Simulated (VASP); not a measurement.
**InSe with LDA: from relaxation to properties**

Aim: relax InSe, then compute properties on the relaxed cell. The steps: relaxing cell and atoms (LDA), second relaxation, single point with fields (LDA), bands along the symmetry lines (LDA), total and projected DOS (LDA), zone-centre phonons (LDA), independent-particle dielectric function (LDA), core levels (LDA), bands along the symmetry lines (LDA + SOC) and bands along the symmetry lines (HSE06). The start is a cell from a database of measured crystal structures.

Calculated with VASP 6.6.1; LDA; plane waves and PAW (In_d, Se), in the first sound run; inputs show where later runs differ.

**1. The structure**

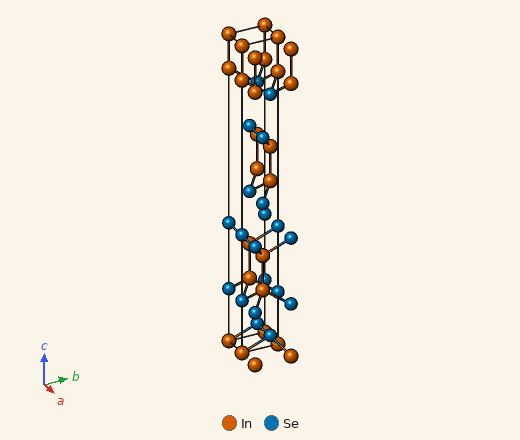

The starting structure, seen slightly off an axis (indium orange, selenium blue). 2×1×1 cells are drawn. This picture shows the conventional cell, with its axes. Bonds to atoms that aren't drawn are left out. Some periodic images of atoms are drawn too.

**2. Relaxing cell and atoms (LDA)**

The start need not lie at this functional's minimum. ISIF = 3 frees volume, shape and positions, and EDIFFG sets the threshold on forces and stress at which the search stops. LDA, the lowest rung, knows the local density alone.

Contents of INCAR:

```
SYSTEM = InSe
PREC = Accurate
ENCUT = 400
EDIFF = 1E-06
NELM = 100
ISMEAR = 0
SIGMA = 0.05
LREAL = .FALSE.
ALGO = Normal
GGA = CA
NBANDS = 25
LORBIT = 11
LWAVE = .FALSE.
LCHARG = .FALSE.
KPAR = 4
IBRION = 2
NSW = 60
ISIF = 3
EDIFFG = -0.01
```

Contents of POSCAR:

```
InSe
1.0
    2.0000000000      1.1547005384      8.3166666667
   -2.0000000000      1.1547005384      8.3166666667
    0.0000000000     -2.3094010768      8.3166666667
In Se
2 2
Direct
    0.0000000000      0.0000000000      0.0000000000
    0.1122000000      0.1122000000      0.1122000000
    0.6155000000      0.6155000000      0.6155000000
    0.8300000000      0.8300000000      0.8300000000
```

Contents of KPOINTS:

```
Automatic mesh
0
Gamma
7 7 7
0 0 0
```

PAW data sets: In_d and Se (LDA family, release 64).

Started as:

```
> mpirun -np 4 vasp_std
```

The program printed:

```text
[banner, memory and clock lines left out]
running    4 mpi-ranks, on    1 nodes
 distrk:  each k-point on    1 cores,    4 groups
 distr:  one band on    1 cores,    1 groups

 POSCAR found type information on POSCAR InSe
 POSCAR found :  2 types and       4 ions
 LDA part: xc-table for (Slater(with rela. corr.)+CA(PZ))
 , standard interpolation
 POSCAR, INCAR and KPOINTS ok, starting setup
 FFT: planning ... GRIDC
 FFT: planning ... GRID_SOFT
 FFT: planning ... GRID
 WAVECAR not read
 entering main loop
       N       E                     dE             d eps       ncg     rms          rms(c)
DAV:   1     0.306155658917E+03    0.30616E+03   -0.15124E+04  2200   0.140E+03
DAV:   2     0.166044773570E+02   -0.28955E+03   -0.28318E+03  2284   0.360E+02
DAV:   3    -0.158395072350E+02   -0.32444E+02   -0.32008E+02  2817   0.139E+02
DAV:   4    -0.170909858038E+02   -0.12515E+01   -0.12494E+01  2566   0.300E+01
DAV:   5    -0.171503838102E+02   -0.59398E-01   -0.59392E-01  3575   0.581E+00    0.686E+00
DAV:   6    -0.166998777489E+02    0.45051E+00   -0.94759E-01  2955   0.159E+01    0.420E+00
DAV:   7    -0.166601527128E+02    0.39725E-01   -0.33713E-01  2933   0.414E+00    0.111E+00
DAV:   8    -0.166542499997E+02    0.59027E-02   -0.28024E-02  3360   0.192E+00    0.559E-01
DAV:   9    -0.166534182835E+02    0.83172E-03   -0.47170E-03  2588   0.469E-01    0.143E-01
DAV:  10    -0.166534344844E+02   -0.16201E-04   -0.29269E-04  3327   0.130E-01    0.787E-02
DAV:  11    -0.166534466123E+02   -0.12128E-04   -0.52627E-05  2982   0.760E-02    0.172E-02
DAV:  12    -0.166534433220E+02    0.32903E-05   -0.10376E-05  2972   0.337E-02    0.119E-02
DAV:  13    -0.166534436899E+02   -0.36795E-06   -0.20989E-06  1857   0.909E-03
   1 F= -.16653444E+02 E0= -.16653444E+02  d E =-.166534E+02
 curvature:   0.00 expect dE= 0.000E+00 dE for cont linesearch  0.000E+00
 trial: gam= 0.00000 g(F)=  0.230E-02 g(S)=  0.358E-01 ort = 0.000E+00 (trialstep = 0.100E+01)
 search vector abs. value=  0.381E-01
 bond charge predicted
       N       E                     dE             d eps       ncg     rms          rms(c)
DAV:   1    -0.170974661129E+02   -0.44402E+00   -0.11220E+01  2806   0.518E+01    0.433E+00
DAV:   2    -0.167249628579E+02    0.37250E+00   -0.10299E+00  2783   0.196E+01    0.144E+00
DAV:   3    -0.166691667548E+02    0.55796E-01   -0.20373E-01  2979   0.728E+00    0.789E-01
DAV:   4    -0.166680852171E+02    0.10815E-02   -0.14892E-02  2313   0.817E-01    0.463E-01
DAV:   5    -0.166667252950E+02    0.13599E-02   -0.13516E-03  3315   0.601E-01    0.366E-01
DAV:   6    -0.166662894806E+02    0.43581E-03   -0.75687E-04  3143   0.295E-01    0.132E-01
DAV:   7    -0.166662970121E+02   -0.75315E-05   -0.14785E-04  2910   0.119E-01    0.548E-02
DAV:   8    -0.166662951494E+02    0.18627E-05   -0.79504E-06  3055   0.249E-02    0.320E-02
DAV:   9    -0.166662945186E+02    0.63085E-06   -0.23041E-06  1513   0.239E-02
   2 F= -.16666295E+02 E0= -.16666295E+02  d E =-.128508E-01
[... from here on, the cycles between the ionic steps are left out ...]
   3 F= -.16668054E+02 E0= -.16668054E+02  d E =-.146106E-01
   4 F= -.16668051E+02 E0= -.16668051E+02  d E =-.146073E-01
   5 F= -.16669347E+02 E0= -.16669347E+02  d E =-.129644E-02
   6 F= -.16669359E+02 E0= -.16669359E+02  d E =-.130843E-02
   7 F= -.16669522E+02 E0= -.16669522E+02  d E =-.162309E-03
   8 F= -.16669835E+02 E0= -.16669835E+02  d E =-.475653E-03
   9 F= -.16669663E+02 E0= -.16669663E+02  d E =-.303784E-03
  10 F= -.16669897E+02 E0= -.16669897E+02  d E =-.537292E-03
  11 F= -.16670000E+02 E0= -.16670000E+02  d E =-.103582E-03
  12 F= -.16670172E+02 E0= -.16670172E+02  d E =-.275628E-03
  13 F= -.16670183E+02 E0= -.16670183E+02  d E =-.286749E-03
  14 F= -.16670313E+02 E0= -.16670313E+02  d E =-.129199E-03
  15 F= -.16670585E+02 E0= -.16670585E+02  d E =-.401374E-03
  16 F= -.16670612E+02 E0= -.16670612E+02  d E =-.428738E-03
  17 F= -.16670601E+02 E0= -.16670601E+02  d E =-.417659E-03
 curvature:  -6.33 expect dE=-0.112E-02 dE for cont linesearch -0.566E-05
 trial: gam= 0.73335 g(F)=  0.849E-04 g(S)=  0.923E-04 ort =-0.289E-04 (trialstep = 0.102E+01)
 search vector abs. value=  0.638E-03
 bond charge predicted
       N       E                     dE             d eps       ncg     rms          rms(c)
DAV:   1    -0.166716674207E+02   -0.10660E-02   -0.65980E-02  2432   0.168E+00    0.196E-01
DAV:   2    -0.166710541830E+02    0.61324E-03   -0.34415E-03  3034   0.642E-01    0.109E-01
DAV:   3    -0.166706957755E+02    0.35841E-03   -0.47288E-04  2698   0.224E-01    0.490E-02
DAV:   4    -0.166706438435E+02    0.51932E-04   -0.16717E-04  3062   0.119E-01    0.203E-02
DAV:   5    -0.166706432945E+02    0.54899E-06   -0.21691E-05  2690   0.373E-02    0.959E-03
DAV:   6    -0.166706432738E+02    0.20667E-07   -0.13384E-06  1262   0.108E-02
  18 F= -.16670643E+02 E0= -.16670643E+02  d E =-.421263E-04
 trial-energy change:   -0.000042  1 .order   -0.000052   -0.000159    0.000055
 step:   0.6958(harm=  0.7566)  dis= 0.00162  next Energy=   -16.670652 (dE=-0.511E-04)
 reached required accuracy - stopping structural energy minimisation
```

It took 17 min on 4 MPI ranks of AMD EPYC 7R43, shared host; peak memory 1.4 GiB.

Lines that name or quote the potential files are left out of all logs, and their timing lines are given in words.

Parts of OUTCAR (step 2):

```text
ion  position               nearest neighbor table
   1  0.000  0.000  0.000-   3 2.64   3 2.64   3 2.64   2 2.80
   2  0.112  0.112  0.112-   4 2.64   4 2.64   4 2.64   1 2.80
   3  0.615  0.615  0.615-   1 2.64   1 2.64   1 2.64
   4  0.830  0.830  0.830-   2 2.64   2 2.64   2 2.64

  LATTYP: Found a trigonal (rhomboedric) cell.
 ALAT       =     8.6313543421
 COS(alpha) =     0.8926178500

 Subroutine GETGRP returns: Found  6 space group operations
 (whereof  6 operations were pure point group operations)

The static configuration has the point symmetry C_3v.

 Found     44 irreducible k-points:

   k-points           NKPTS =     44   k-points in BZ     NKDIM =     44   number of bands    NBANDS=     25

   dimension x,y,z NGX =    56 NGY =   56 NGZ =   56
   dimension x,y,z NGXF=   112 NGYF=  112 NGZF=  112

   ENCUT  =  400.0 eV  29.40 Ry    5.42 a.u.  14.08 14.08 14.08*2*pi/ulx,y,z

   NELECT =      38.0000    total number of electrons

 k-points in reciprocal lattice and weights: Automatic mesh
   0.00000000  0.00000000  0.00000000       0.003
   0.14285714  0.00000000  0.00000000       0.017
   0.28571429  0.00000000  0.00000000       0.017
   0.42857143 -0.00000000  0.00000000       0.017
   0.14285714  0.14285714  0.00000000       0.017
   0.28571429  0.14285714  0.00000000       0.035
   0.42857143  0.14285714 -0.00000000       0.035
  -0.42857143  0.14285714  0.00000000       0.035
  -0.28571429  0.14285714 -0.00000000       0.035
[...]
0.42857143  0.42857143  0.42857143       0.006
  -0.42857143  0.42857143  0.42857143       0.017

 average (electrostatic) potential at core
       1 -96.2299       2 -96.2274       3 -59.9028       4 -59.9024

 E-fermi :   4.6057

 k-point     1 :       0.0000    0.0000    0.0000
  band No.  band energies     occupation
    ...
     15       2.7289      2.00000
     16       3.0558      2.00000
     17       3.0558      2.00000
     18       3.2357      2.00000
     19       3.2357      2.00000
     20       6.2458      0.00000
     21       6.4535      0.00000
     22       8.7082      0.00000
     23       8.7082      0.00000
     24       9.5273      0.00000
    ...

 k-point     2 :       0.1429    0.0000    0.0000
  band No.  band energies     occupation
    ...
     15       1.8128      2.00000
     16       2.7122      2.00000
     17       2.7876      2.00000
     18       3.0236      2.00000
     19       3.3122      2.00000
     20       6.5623      0.00000
     21       7.1554      0.00000
     22       7.9993      0.00000
     23       8.9014      0.00000
     24       9.0307      0.00000
    ...

 k-point     3 :       0.2857    0.0000    0.0000
  band No.  band energies     occupation
    ...
     15       0.4971      2.00000
     16       2.3135      2.00000
     17       2.4433      2.00000
     18       2.5674      2.00000
     19       3.3254      2.00000
     20       6.0577      0.00000
     21       6.5336      0.00000
     22       8.2285      0.00000
     23       8.7203      0.00000
     24       9.1465      0.00000
    ...

  Total       -0.0103823     -0.0103823      0.0071152     -0.0000000      0.0000000      0.0000000
  in kB       -0.1495182     -0.1495182      0.1024679     -0.0000000      0.0000000      0.0000000
  external PRESSURE =      -0.0655228 kB  Pullay stress =       0.0000000 kB

  energy-cutoff  :      400.00
  volume of cell :      111.25
      direct lattice vectors                 reciprocal lattice vectors
     1.989143212  1.148432369  8.116878817     0.251364506  0.145125365  0.041066688
    -1.989143212  1.148432369  8.116878817    -0.251364506  0.145125365  0.041066688
     0.000000000 -2.296864738  8.116878817     0.000000000 -0.290250730  0.041066688

 POSITION                                       TOTAL-FORCE (eV/Angst)
 -----------------------------------------------------------------------------------
      0.00000      0.00000     24.34420         0.000000      0.000000      0.005213
      0.00000      0.00000      2.73895        -0.000000     -0.000000     -0.004051
      0.00000      0.00000     14.95883         0.000000      0.000000      0.002620
      0.00000      0.00000     20.23964        -0.000000      0.000000     -0.003782
 -----------------------------------------------------------------------------------
    total drift:                               -0.000000     -0.000000     -0.001460

  FREE ENERGIE OF THE ION-ELECTRON SYSTEM (eV)
  ---------------------------------------------------
  free  energy   TOTEN  =       -16.6706432738 eV

  energy  without entropy=      -16.6706432738  energy(sigma->0) =      -16.67064327

 reached required accuracy - stopping structural energy minimisation

 total charge
# of ion       s       p       d       tot
------------------------------------------
    1        0.876   0.704   9.884  11.464
    2        0.876   0.706   9.884  11.466
    3        1.480   2.333   0.025   3.838
    4        1.479   2.334   0.026   3.839
--------------------------------------------------
tot          4.711   6.077  19.819  30.607

[... 3 further parts left out ...]
```

CONTCAR:

```
InSe
   1.00000000000000
     1.9891432120234598    1.1484323689388689    8.1168788165232986
    -1.9891432120234598    1.1484323689388689    8.1168788165232986
     0.0000000000000000   -2.2968647378777378    8.1168788165232986
  In              Se
     2     2
Direct
     0.9997355225911110    0.9997355225911110    0.9997355225911110
     0.1124797181448870    0.1124797181448870    0.1124797181448870
     0.6143096606944174    0.6143096606944174    0.6143096606944174
     0.8311750985695811    0.8311750985695811    0.8311750985695811
```

The gap is read on the k-mesh alone, so it is an upper bound where the band edges lie off the mesh. The bonds form layers, held to each other by dispersion, which LDA lacks; its overbinding stands in for it by accident. The run keeps the 6 symmetry operations of its start, so it cannot find a distortion of lower symmetry.

Step by step:

```
step  energy less that of the first step (eV)  largest force (eV/Å)  pressure (GPa)  volume (Å³)
   1                                   0.0000                0.1110           -1.33       115.24
   2                                  -0.0129                0.1612            0.59       111.31
   3                                  -0.0146                0.1256            0.10       112.28
   4                                  -0.0146                0.1262            0.05       112.34
   5                                  -0.0159                0.0332           -0.05       112.25
   6                                  -0.0159                0.0361           -0.04       112.26
   7                                  -0.0161                0.0336           -0.02       112.13
   8                                  -0.0164                0.0258            0.07       111.76
   9                                  -0.0162                0.0328            0.22       111.02
  10                                  -0.0165                0.0288            0.13       111.50
  11                                  -0.0166                0.0284            0.08       111.51
  12                                  -0.0167                0.0336           -0.02       111.57
  13                                  -0.0167                0.0345           -0.05       111.58
  14                                  -0.0169                0.0251           -0.04       111.53
  15                                  -0.0171                0.0072            0.01       111.37
  16                                  -0.0172                0.0189            0.01       111.30
  17                                  -0.0172                0.0289            0.03       111.25
  18                                  -0.0172                0.0052           -0.01       111.25
```

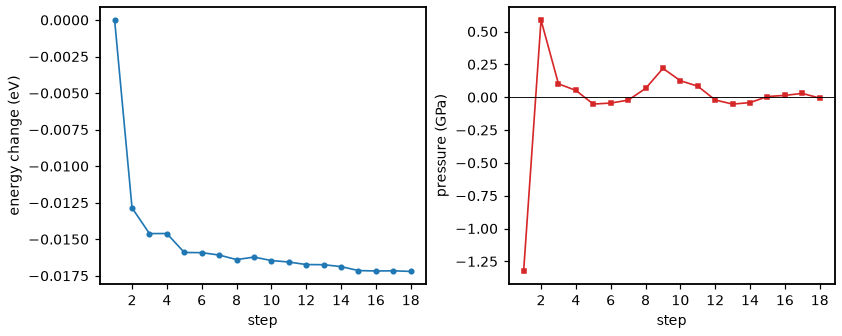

Energy and pressure along the relaxation.

```
conventional cell, symmetrised  before   after  change
                         a (Å)   4.000   3.978  -0.5 %
                         b (Å)   4.000   3.978  -0.5 %
                         c (Å)  24.950  24.351  -2.4 %
              volume (Å³/atom)   28.81   27.81  -3.5 %
```

The atoms that moved most (Å, as changes of fractional coordinates times the final cell):

```
atom     dx     dy      dz  length
 Se3  0.000  0.000  -0.029   0.029
 Se4  0.000  0.000   0.029   0.029
 In2  0.000  0.000   0.007   0.007
 In1  0.000  0.000  -0.006   0.006
```

The relaxed structure:

```xyz
4
Lattice="1.9891 1.1484 8.1169 -1.9891 1.1484 8.1169 0.0000 -2.2969 8.1169" Properties=species:S:1:pos:R:3 pbc="T T T"
In    0.0000    0.0000   -0.0064
In    0.0000    0.0000    2.7390
Se    0.0000    0.0000   14.9588
Se    0.0000    0.0000   20.2396
```

Numbers from this step:

| Quantity | Value |
| --- | --- |
| electrons | 38 |
| bands | 25 |
| irreducible k-points | 44 |
| symmetry operations | 6 |
| free energy (TOTEN) | -16.67 eV |
| Fermi energy | 4.606 eV |
| pressure | -0.006552 GPa |
| metallic | no |
| valence top at k | -0.4286, 0.4286, 0.4286 |
| conduction bottom at k | 0.4286, 0.4286, 0.4286 |
| least direct gap at k | 0.4286, 0.4286, 0.4286 |
| SCF cycles over all ionic steps | 111 |
| gap on the k-mesh | 0.6195 eV |
| least direct gap on the k-mesh | 0.6850 eV |

It ends with a largest force of 0.005 eV/Å and a pressure of -0.01 GPa. The volume lies -3.5 % from that of the database's start, which holds the thermal and zero-point expansion of its experiment. LDA is known to overbind.

[end of part 1 of 5]

[Lines on the potential files, build, host, timing and source positions are cut from VASP's logs without a mark.]

[Logs are printed without paths, hosts, clocks, repeated set-up lines and the standing remarks that a program may print on its own settings, such as how far it seeks lower states.]

[Hosts, paths, dates, database ids (printed as entryN), source tags and the programs' standing remarks are cut or masked in the printed files.]

[A measured line is paired with the nearest computed mode of its activity, which favours agreement.]

[In band tables of VASP the shares of atoms and orbitals are scaled to a sum of 1 inside the atoms' spheres.]
